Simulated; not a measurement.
## Al_Ga (−1) in a 54-atom cell of GaN (F-43m)

How does the lattice of GaN (F-43m) respond to Al_Ga at charge −1, and which states lie at the filling edge? The model is a cell of 54 host atoms with 1 Ga taken out and 1 Al put in.

Method: plane-wave PAW DFT, r2SCAN; relaxation and single points of a defect supercell at fixed charge in a uniform background.

## Step 1: The starting structure

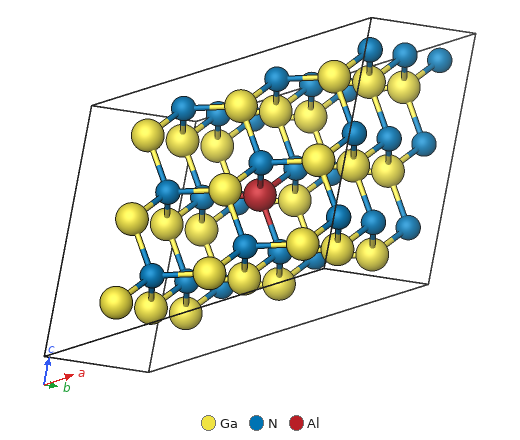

Start, viewed slightly off an axis; gallium yellow, nitrogen blue, aluminium red.

The cell holds 54 atoms: 26 Ga, 27 N and 1 Al. Cell: a = 9.542 Å, b = 9.542 Å, c = 9.542 Å, α = 60.0°, β = 60.0°, γ = 60.0°. It derives from GaN (space group F-43m). Nearest the centre at fractional (0.333, 0.667, 0.667): Al35 at 0.00 Å, N30 at 1.95 Å, N18 at 1.95 Å, N34 at 1.95 Å, N36 at 1.95 Å, Ga33 at 3.18 Å, Ga17 at 3.18 Å, Ga29 at 3.18 Å. The cell carries charge −1.

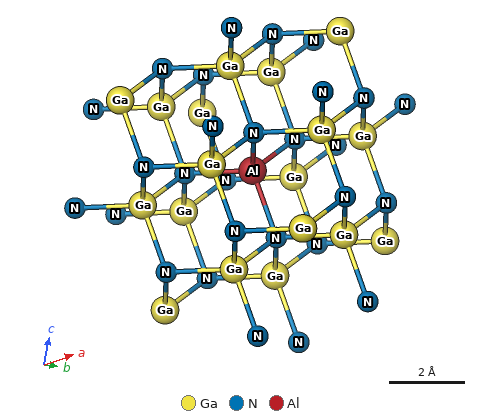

The atoms within 5 Å of the centre.

Coordinates:

```xyz
54
Lattice="0.0000 6.7473 6.7473 6.7473 0.0000 6.7473 6.7473 6.7473 0.0000" Properties=species:S:1:pos:R:3 pbc="T T T"
Ga    0.0000    0.0000    0.0000
N     1.1245    1.1245    1.1245
Ga    2.2491    2.2491    0.0000
N     3.3736    3.3736    1.1245
Ga    4.4982    4.4982    0.0000
N     5.6227    5.6227    1.1245
Ga    2.2491    0.0000    2.2491
N     3.3736    1.1245    3.3736
Ga    4.4982    2.2491    2.2491
N     5.6227    3.3736    3.3736
Ga    6.7473    4.4982    2.2491
N     7.8718    5.6227    3.3736
Ga    4.4982    0.0000    4.4982
N     5.6227    1.1245    5.6227
Ga    6.7473    2.2491    4.4982
N     7.8718    3.3736    5.6227
Ga    8.9964    4.4982    4.4982
N    10.1209    5.6227    5.6227
Ga    0.0000    2.2491    2.2491
N     1.1245    3.3736    3.3736
Ga    2.2491    4.4982    2.2491
N     3.3736    5.6227    3.3736
Ga    4.4982    6.7473    2.2491
N     5.6227    7.8718    3.3736
Ga    2.2491    2.2491    4.4982
N     3.3736    3.3736    5.6227
Ga    4.4982    4.4982    4.4982
N     5.6227    5.6227    5.6227
Ga    6.7473    6.7473    4.4982
N     7.8718    7.8718    5.6227
Ga    4.4982    2.2491    6.7473
N     5.6227    3.3736    7.8718
Ga    6.7473    4.4982    6.7473
N     7.8718    5.6227    7.8718
Al    8.9964    6.7473    6.7473
N    10.1209    7.8718    7.8718
Ga    0.0000    4.4982    4.4982
N     1.1245    5.6227    5.6227
Ga    2.2491    6.7473    4.4982
N     3.3736    7.8718    5.6227
Ga    4.4982    8.9964    4.4982
N     5.6227   10.1209    5.6227
Ga    2.2491    4.4982    6.7473
N     3.3736    5.6227    7.8718
Ga    4.4982    6.7473    6.7473
N     5.6227    7.8718    7.8718
Ga    6.7473    8.9964    6.7473
N     7.8718   10.1209    7.8718
Ga    4.4982    4.4982    8.9964
N     5.6227    5.6227   10.1209
Ga    6.7473    6.7473    8.9964
N     7.8718    7.8718   10.1209
Ga    8.9964    8.9964    8.9964
N    10.1209   10.1209   10.1209
```

Known beforehand: the electronic dielectric constant, 6.00, and the static one, 10.56, computed on the host (DFPT, PBEsol, on the r2SCAN cell), and a cell off the functional's own equilibrium shifts the ionic part.

The cell's shortest repeat is 9.5 Å.

The run is spin-polarised, with the moment locked to 1 μB.

## Step 2: Relaxation, r2SCAN

Each atom starts 0.05 Å or so off its site in a random direction: a symmetric start keeps its symmetry, and would miss off-centre moves and Jahn–Teller distortions. Forces are taken on a 2×2×2 shifted mesh. The cell holds 1 electron more than the neutral one, with a uniform background that keeps it neutral on the whole. The electron count is odd, so at least one spin is unpaired; this run locks the moment at 1 μB.

File qm1_M1.relax/input.yaml:

```yaml
crystal:
  lattice:
    - [0.0, 6.74729083, 6.74729083]
    - [6.74729083, 0.0, 6.74729083]
    - [6.74729083, 6.74729083, 0.0]
  atoms:
    - { symbol: Ga, position: [0.0, 0.0, 0.0] }
    - { symbol: "N", position: [0.08333333, 0.08333333, 0.08333333] }
    - { symbol: Ga, position: [0.0, 0.0, 0.33333333] }
    - { symbol: "N", position: [0.08333333, 0.08333333, 0.41666667] }
    - { symbol: Ga, position: [0.0, 0.0, 0.66666667] }
    - { symbol: "N", position: [0.08333333, 0.08333333, 0.75] }
    - { symbol: Ga, position: [0.0, 0.33333333, 0.0] }
    - { symbol: "N", position: [0.08333333, 0.41666667, 0.08333333] }
    - { symbol: Ga, position: [0.0, 0.33333333, 0.33333333] }
    - { symbol: "N", position: [0.08333333, 0.41666667, 0.41666667] }
    - { symbol: Ga, position: [0.0, 0.33333333, 0.66666667] }
    - { symbol: "N", position: [0.08333333, 0.41666667, 0.75] }
    - { symbol: Ga, position: [0.0, 0.66666667, 0.0] }
    - { symbol: "N", position: [0.08333333, 0.75, 0.08333333] }
    - { symbol: Ga, position: [0.0, 0.66666667, 0.33333333] }
    - { symbol: "N", position: [0.08333333, 0.75, 0.41666667] }
    - { symbol: Ga, position: [0.0, 0.66666667, 0.66666667] }
    - { symbol: "N", position: [0.08333333, 0.75, 0.75] }
    - { symbol: Ga, position: [0.33333333, 0.0, 0.0] }
    - { symbol: "N", position: [0.41666667, 0.08333333, 0.08333333] }
    - { symbol: Ga, position: [0.33333333, 0.0, 0.33333333] }
    - { symbol: "N", position: [0.41666667, 0.08333333, 0.41666667] }
    - { symbol: Ga, position: [0.33333333, 0.0, 0.66666667] }
    - { symbol: "N", position: [0.41666667, 0.08333333, 0.75] }
    - { symbol: Ga, position: [0.33333333, 0.33333333, 0.0] }
    - { symbol: "N", position: [0.41666667, 0.41666667, 0.08333333] }
    - { symbol: Ga, position: [0.33333333, 0.33333333, 0.33333333] }
    - { symbol: "N", position: [0.41666667, 0.41666667, 0.41666667] }
    - { symbol: Ga, position: [0.33333333, 0.33333333, 0.66666667] }
    - { symbol: "N", position: [0.41666667, 0.41666667, 0.75] }
    - { symbol: Ga, position: [0.33333333, 0.66666667, 0.0] }
    - { symbol: "N", position: [0.41666667, 0.75, 0.08333333] }
    - { symbol: Ga, position: [0.33333333, 0.66666667, 0.33333333] }
    - { symbol: "N", position: [0.41666667, 0.75, 0.41666667] }
    - { symbol: Al, position: [0.33333333, 0.66666667, 0.66666667] }
    - { symbol: "N", position: [0.41666667, 0.75, 0.75] }
    - { symbol: Ga, position: [0.66666667, 0.0, 0.0] }
    - { symbol: "N", position: [0.75, 0.08333333, 0.08333333] }
    - { symbol: Ga, position: [0.66666667, 0.0, 0.33333333] }
    - { symbol: "N", position: [0.75, 0.08333333, 0.41666667] }
    - { symbol: Ga, position: [0.66666667, 0.0, 0.66666667] }
    - { symbol: "N", position: [0.75, 0.08333333, 0.75] }
    - { symbol: Ga, position: [0.66666667, 0.33333333, 0.0] }
    - { symbol: "N", position: [0.75, 0.41666667, 0.08333333] }
    - { symbol: Ga, position: [0.66666667, 0.33333333, 0.33333333] }
    - { symbol: "N", position: [0.75, 0.41666667, 0.41666667] }
    - { symbol: Ga, position: [0.66666667, 0.33333333, 0.66666667] }
    - { symbol: "N", position: [0.75, 0.41666667, 0.75] }
    - { symbol: Ga, position: [0.66666667, 0.66666667, 0.0] }
    - { symbol: "N", position: [0.75, 0.75, 0.08333333] }
    - { symbol: Ga, position: [0.66666667, 0.66666667, 0.33333333] }
    - { symbol: "N", position: [0.75, 0.75, 0.41666667] }
    - { symbol: Ga, position: [0.66666667, 0.66666667, 0.66666667] }
    - { symbol: "N", position: [0.75, 0.75, 0.75] }
  host:
    repeats: [3, 3, 3]
    atoms:
      - { symbol: Ga, position: [0.0, 0.0, 0.0] }
      - { symbol: "N", position: [0.25, 0.25, 0.25] }
total_charge: -1
basis:
  ecutwfc: 500
  xc_grid: 2
hamiltonian:
  xc: r2scan
  pseudopotentials: { kind: paw, paw: { folder: soft_1 } }
kpoints:
  mp_grid: { grid: [2, 2, 2], shift: [0.5, 0.5, 0.5] }
magnetization:
  spin_polarized: true
  initial_magnetization: 1
  spin_locking: { lock_magnetization: hard }
scf:
  occupations: { method: fixed }
  max_iter: 80
output:
  forces: true
  charged_corrections:
    epsilon: 6.0
    static_epsilon: 10.56
    defect_position: [0.333333, 0.666667, 0.666667]
relax:
  f_tol: 0.02
  max_steps: 80
  random_displacement: { amplitude: 0.05, seed: 1564 }
checkpoint:
  write: "../qm1_M1.relax.run"
  compress: false
  write_wavefunctions: true
  write_every: 100000
```

Run with:

```
$ dft run input.yaml --threads 4 --pin off --max-ram 7536MiB --backend cpu --events-out ev --progress --plain --runs-dir out
```

Numbers of over 12 decimals in the logs are rounded to 6 here.

Log:

```text
[... repeated set-up lines and file paths are left out, and long positions are rounded to six places ...]
Warning: This run holds its total moment fixed (magnetization.spin_locking.lock_magnetization: hard) and mixes its density by anderson or broyden (scf.mixing.algorithm, typed or taken by auto). [...]
Engine: dft, aarch64-unknown-linux-gnu
Pseudopotentials: kind: paw
Pseudopotential: Ga, paw, valence charge 13, recommended cutoff 500 eV (meta_gga), soft_1/Ga.paw
Pseudopotential: N, paw, valence charge 5, recommended cutoff 500 eV (meta_gga), soft_1/N.paw
Pseudopotential: Al, paw, valence charge 3, recommended cutoff 500 eV (meta_gga), soft_1/Al.paw
Functional definition: r2SCAN
  parameter k0 = 0.174
  parameter k1 = 0.065
  parameter a1 = 4.9479
  exchange = r2scan_x(k0 = k0, k1 = k1, a1 = a1)
  correlation = r2scan_c
Crystal: 54 atoms, lattice volume = 614.353 Å³
Basis set: ecut = 500 eV, 15593 PW (Γ), exchange–correlation on 144×144×144 points (8 copies of the dense FFT grid, shifted against one another)
Bands: 293, of which v1, the nominal top of the filled ones, is band 239 counted from 1 (238 counted from 0)
Symmetry: 1 space group operations
k-points: 4 of 8 (time reversal used)
Non-local potential: Ga, projectors of the file, l = 0: 2, l = 1: 2, l = 2: 3, l = 3: 1
Non-local potential: N, projectors of the file, l = 0: 2, l = 1: 2, l = 2: 1
Non-local potential: Al, projectors of the file, l = 0: 2, l = 1: 2, l = 2: 1
PAW form: soft (Blöchl's): semilocal exchange-correlation on the pseudo side does not see the compensation charge
PAW frozen core: Ga, regenerated for the run's functional (the file was generated under x = pbe(κ = 0.804, μ = 0.219515), c = pbe(β = 0.066725))
PAW frozen core: N, regenerated for the run's functional (the file was generated under x = pbe(κ = 0.804, μ = 0.219515), c = pbe(β = 0.066725))
PAW frozen core: Al, regenerated for the run's functional (the file was generated under x = pbe(κ = 0.804, μ = 0.219515), c = pbe(β = 0.066725))
PAW one-centre angular grid: Ga, 590 points (default); XC on 160 Gauss nodes
PAW one-centre angular grid: N, 302 points (default); XC on 160 Gauss nodes
PAW one-centre angular grid: Al, 302 points (default); XC on 160 Gauss nodes
Initial density: superposition of atomic densities (chi_scale 0.1, normalization cell, long waves kept (reshape's long-wave potential 0.10 eV rms))
Starting moments: Σ|m| = 1 μB on 54 of 54 sites
Initial wavefunctions: pseudopotential atomic-orbital guess
Functional: x = r2scan, c = r2scan; τ floored in thin density (d = 2e-4 eV/Å³)
SCF iter   1: F=—  HF=-109511.459651 eV  |F-HF|=—  |Δ(HF+E_count)|=         —  Δρ=5.61e-2 (↑5.41e-2 ↓5.61e-2)  dr2=6.48e1  dr2_τ=1.99e0  dr2_m=2.52e-2  M=1.000 μB ∫|m|=1.038 μB  β_m=1.20  ethr=3.10e-3  ⟨swp⟩=4.0  Hψ=6206  notcnv=0  defer=390
preconditioner: auto → Resta (q_TF=auto, 2.616 Å⁻¹)  ε∞=4.4  [insulator: Δε(μ)=0.592 eV  Ē_g=17.689 eV  n_scr=168 (ndim 8)  ℏωp=32.7 eV  f_vac=0.000  ε∞_Penn≈4.4]
spin=Collinear: Resta preconditioning applied to the charge; magnetization (m = ρ↑ − ρ↓) channel mixes plain (no charge-response kernel on spin).
SCF iter   2: F=—  HF=-109501.265204 eV  |F-HF|=—  |Δ(HF+E_count)|=    1.02e1  Δρ=3.52e-2 (↑3.52e-2 ↓3.46e-2)  dr2=2.27e1  dr2_τ=9.86e-2  dr2_m=7.72e-4  M=1.000 μB ∫|m|=1.073 μB  β_m=1.20  ethr=3.10e-3  ⟨swp⟩=2.0  Hψ=4402  notcnv=0  defer=402  κ⁻¹=1.0e0(r=1)
SCF iter   3: F=—  HF=-109499.800790 eV  |F-HF|=—  |Δ(HF+E_count)|=    1.46e0  Δρ=1.68e-2 (↑1.63e-2 ↓1.68e-2)  dr2=3.63e0  dr2_τ=2.24e-2  dr2_m=1.10e-3  M=1.000 μB ∫|m|=1.087 μB  β_m=1.20  ethr=3.10e-3  ⟨swp⟩=2.0  Hψ=3869  notcnv=0  defer=398  κ⁻¹=7.7e-2(r=2)
SCF iter   4: F=—  HF=-109499.932175 eV  |F-HF|=—  |Δ(HF+E_count)|=   1.31e-1  Δρ=9.57e-3 (↑9.57e-3 ↓9.33e-3)  dr2=1.17e0  dr2_τ=1.18e-2  dr2_m=2.93e-4  M=1.000 μB ∫|m|=1.080 μB  β_m=1.20  ethr=7.61e-4  ⟨swp⟩=2.0  Hψ=2286  notcnv=0  defer=414  κ⁻¹=9.7e-3(r=3)
SCF iter   5: F=—  HF=-109499.897603 eV  |F-HF|=—  |Δ(HF+E_count)|=   3.46e-2  Δρ=2.23e-3 (↑2.23e-3 ↓1.83e-3)  dr2=4.54e-2  dr2_τ=4.00e-4  dr2_m=6.07e-4  M=1.000 μB ∫|m|=1.079 μB  β_m=1.20  ethr=2.45e-4  ⟨swp⟩=3.0  Hψ=3255  notcnv=0  defer=417  κ⁻¹=2.2e-4(r=4)
SCF iter   6: F=—  HF=-109499.924817 eV  |F-HF|=—  |Δ(HF+E_count)|=   2.72e-2  Δρ=1.60e-3 (↑1.33e-3 ↓1.60e-3)  dr2=2.23e-2  dr2_τ=1.45e-4  dr2_m=2.17e-4  M=1.000 μB ∫|m|=1.087 μB  β_m=1.20  ethr=9.53e-6  ⟨swp⟩=2.4  Hψ=2580  notcnv=0  defer=420  κ⁻¹=2.0e-4(r=5)
SCF iter   7: F=—  HF=-109499.945091 eV  |F-HF|=—  |Δ(HF+E_count)|=   2.03e-2  Δρ=2.91e-4 (↑2.91e-4 ↓2.78e-4)  dr2=1.02e-3  dr2_τ=1.30e-5  dr2_m=4.49e-5  M=1.000 μB ∫|m|=1.090 μB  β_m=1.20  ethr=4.68e-6  ⟨swp⟩=2.0  Hψ=3880  notcnv=0  defer=420  κ⁻¹=7.5e-6(r=6)
SCF iter   8: F=—  HF=-109499.944826 eV  |F-HF|=—  |Δ(HF+E_count)|=   2.65e-4  Δρ=1.61e-4 (↑1.59e-4 ↓1.61e-4)  dr2=2.78e-4  dr2_τ=3.70e-6  dr2_m=1.67e-6  M=1.000 μB ∫|m|=1.083 μB  β_m=1.20  ethr=2.13e-7  ⟨swp⟩=2.0  Hψ=4212  notcnv=0  defer=413  κ⁻¹=4.5e-6(r=7)
SCF iter   9: F=—  HF=-109499.945111 eV  |F-HF|=—  |Δ(HF+E_count)|=   2.85e-4  Δρ=8.81e-5 (↑7.65e-5 ↓8.81e-5)  dr2=5.59e-5  dr2_τ=1.09e-6  dr2_m=2.67e-6  M=1.000 μB ∫|m|=1.083 μB  β_m=1.20  ethr=5.83e-8  ⟨swp⟩=2.0  Hψ=3856  notcnv=0  defer=419  κ⁻¹=1.6e-6(r=8)
[...]
relax step   3: F+E_penalty+E_count = -109501.27772753 eV  Δ(F+E_penalty+E_count) = -3.500e-1 eV  max|allowed force component| = 1.867e-2 eV/Å  Δτ_max = 0.0444 Å  (8 SCF iters, dr2 threshold 5.28e-5 eV, accepted)
[...]
relax step   4: F+E_penalty+E_count = -109501.27772943 eV  Δ(F+E_penalty+E_count) = -1.906e-6 eV  max|allowed force component| = 1.877e-2 eV/Å  Δτ_max = 0.0000 Å  (5 SCF iters, accepted)
NSCF: frozen V_eff on 4 k-points
the band table was solved once a step of the walk had ended and its energy, with any forces and stress, was formed, with the checks that follow a solve (9303 applications of the Hamiltonian). They found nothing against the state; [...]
iter 1 solved again at ethr=1.25e-12 eV; its pass at ethr=3.10e-3 eV (dr2=5.94e-9 eV) is discarded
SCF iter   1: F=—  HF=-109501.277729 eV  |F-HF|=—  |Δ(HF+E_count)|=         —  Δρ=6.86e-7 (↑6.06e-7 ↓6.86e-7)  dr2=6.00e-9  dr2_τ=4.68e-11  dr2_m=4.17e-11  M=1.000 μB ∫|m|=1.086 μB  β_m=1.20  ethr=1.25e-12  ⟨swp⟩=2.0  Hψ=8314  notcnv=0
SCF iter   2: F=-109501.277729 eV  HF=-109501.277729 eV  |F-HF|=1.57e-8  |Δ(HF+E_count)|=   1.53e-8  Δρ=5.09e-7 (↑5.09e-7 ↓4.96e-7)  dr2=3.43e-9  dr2_τ=1.48e-11  dr2_m=2.08e-12  M=1.000 μB ∫|m|=1.086 μB  ethr=1.25e-12  ⟨swp⟩=2.0  Hψ=4284  notcnv=0
SCF 5 converged in 2 iterations: F = -109501.277729 eV  dr2 = 3.43e-9
NSCF: frozen V_eff on 4 k-points
the band table was solved once a step of the walk had ended and its energy, with any forces and stress, was formed, with the checks that follow a solve (7099 applications of the Hamiltonian). They found nothing against the state; [...]
SCF converged after 2 iterations
Stability not checked: this state was not tested for a lower state beside it, because the mixer in use, unlike msr1, does not test its closes by its own steps (another_mixer; see scf.mixing.algorithm and scf.lower_state_search)
Magnetization: 1.0000 μB (239.0000 up, 238.0000 down)
Absolute magnetization: 1.0391 μB (∫|ρ↑−ρ↓|, with the PAW one-centre terms)
Spin contamination: 0.0002 ħ² per cell (⟨S²⟩ above its minimum at these occupations)
Per-site moments (μB) at R_I (Å): [(0.00263819, 0.803133), (0.019759, 0.803339), (0.00259415, 0.803269), [... 51 left out ...]
Free energy (F): -109501.277729 eV
Harris-Foulkes:  -109501.277729 eV  (|F-HF|=1.57e-8)
Internal energy: -109501.277729 eV  (E = F + TS)
E sigma→0 (E₀):  -109501.277729 eV
Fermi energy:    12.678160 (↑ 13.152074, ↓ 9.268119) eV
--- Per-component energies (eV) ---
  E_band       = -409.534270
  E_kinetic    = 6426.283475
  E_local      = -37790.713368  (includes V_loc(G=0)·N_el)
  E_nonlocal   = -1335.799843
  E_hartree    = 23814.968207
  E_xc         = -3120.345562
  E_vxc        = -3775.960179  (∫ρ·V_xc dr)
  E_paw        = -56276.500195  (= ΣΔE_a)
  E_vpaw       = -11769.480833  (= ΣTr[D̂ρ^β])
  E_aug_tail   = 0.000428  (compensation charges beyond the density's cutoff)
  E_vtau       = 206.199654  (kinetic-family band-sum trace: ∫τ·v_τ [+ j·A + Jᵃ·Aᵃ] dr)
  E_ewald      = -41201.332815
  E_core_change = -17.838057  (= ΣΔE_core)
  E_smearing   = -0.000000  (= −TS)
  E_closure    = 0.000000  (closes the sum)
  E_deformation_potential = -18.000856  (in the stress; not in F)
  Σ components = -109501.277729   (vs F -109501.277729, Δ=0.00e0)
--- Forces (eV/Å), atoms counted from 1 ---
  atom   1  Ga    -0.00231992     0.00728639    -0.00359552
  atom   2  N      0.00797271    -0.00749179     0.00383981
  [... 14 atoms left out ...]
  atom  17  Ga     0.00237417     0.00197131     0.00815933
  atom  18  N     -0.00477211     0.00716588     0.01497852
  [... 6 atoms left out ...]
  atom  25  Ga     0.00898368     0.00847403     0.01177879
  [... 3 atoms left out ...]
  atom  29  Ga     0.00444753    -0.00103442    -0.00466170
  atom  30  N     -0.00370241    -0.01183719     0.01650719
  [... 2 atoms left out ...]
  atom  33  Ga     0.01364387     0.00220526    -0.00672064
  atom  34  N      0.00509341     0.00784483    -0.00306435
  atom  35  Al     0.00289514     0.00113959    -0.00486249
  atom  36  N     -0.01880854    -0.00973462    -0.01231402
  [... 10 atoms left out ...]
  atom  47  Ga     0.00784293     0.00120547    -0.00309504
  [... 7 atoms left out ...]
  max |Σ_I F_I| component: 3.68e-3 eV/Å
--- Charged-cell corrections in eV (Makov–Payne, q = -1.000 e, ε = 10.560) ---
  F (periodic)     = -109501.277729  (uncorrected; the corrections below are reported, never added to it)
  E_corr1          = +0.231646  (monopole, q²α_M/2εL)
  F Makov-Payne    = -109501.046083  (F + E_corr1; no measured alignment; for a localised charge, not one spread in a band: unchecked)
  no potential alignment in this run, which stands beside a crystal: run the host's input off dft write-host-input, and read the two finished runs by dft place-levels (neither reads a slab, a wire or a sheet, whose cell leaves a vacuum)
--- Band table (eV; the first three rows and the last of 8) ---
  k-point 0 ↑: bands = ["-7.3517", "-6.8694", "-6.6705", "-6.6695", [... 285 left out ...] "18.7904", "19.1629", "20.0076", "20.0644"]
  k-point 1 ↑: bands = ["-7.1603", "-6.9984", "-6.8476", "-6.7433", [... 285 left out ...] "18.8338", "19.0902", "19.2305", "19.5514"]
  [... further k-points left out ...]
--- Relaxed structure (4 steps of the walk, 4 accepted, 0 SCFs on fresh bases) ---
  F+E_penalty+E_count = -109501.27772943 eV   max|allowed force component| = 1.877e-2 eV/Å
  atoms:
    - { symbol: Ga, position: [-0.000567, 0.000894, -0.000403] }
    - { symbol: N, position: [0.082767, 0.084136, 0.083010] }
    [... 14 atoms left out ...]
    - { symbol: Ga, position: [-9.370965050825575e-6, 0.667546, 0.666410] }
    - { symbol: N, position: [0.089186, 0.748644, 0.747469] }
    [... 6 atoms left out ...]
    - { symbol: Ga, position: [0.332738, 0.334748, -0.001172] }
    [... 3 atoms left out ...]
    - { symbol: Ga, position: [0.332811, 0.334914, 0.666389] }
    - { symbol: N, position: [0.413801, 0.424059, 0.747611] }
    [... 2 atoms left out ...]
    - { symbol: Ga, position: [0.332829, 0.667525, 0.333652] }
    - { symbol: N, position: [0.413813, 0.748632, 0.422926] }
    - { symbol: Al, position: [0.332624, 0.667524, 0.666310] }
    - { symbol: N, position: [0.413708, 0.748815, 0.747457] }
    [... 10 atoms left out ...]
    - { symbol: Ga, position: [0.665173, 0.334872, 0.666378] }
    [... 7 atoms left out ...]
```

Elapsed: 11 min, on 4 threads of Arm Neoverse V1, shared host; peak memory 6 GiB; 43 min of CPU time.

(Continued in part 2 of 2.)

[Logs are printed without paths, hosts, clocks, repeated set-up lines and the standing remarks that a program may print on its own settings, such as how far it seeks lower states.]

[Hosts, paths, dates, database ids (printed as entryN), source tags and the programs' standing remarks are cut or masked in the printed files.]

[A defect's name tells the site on which it was built; relaxed atoms can leave that site.]

[For some hosts the program warned that the k-mesh of the response run may be too coarse for force constants and the static dielectric constant; such warnings are not shown here.]
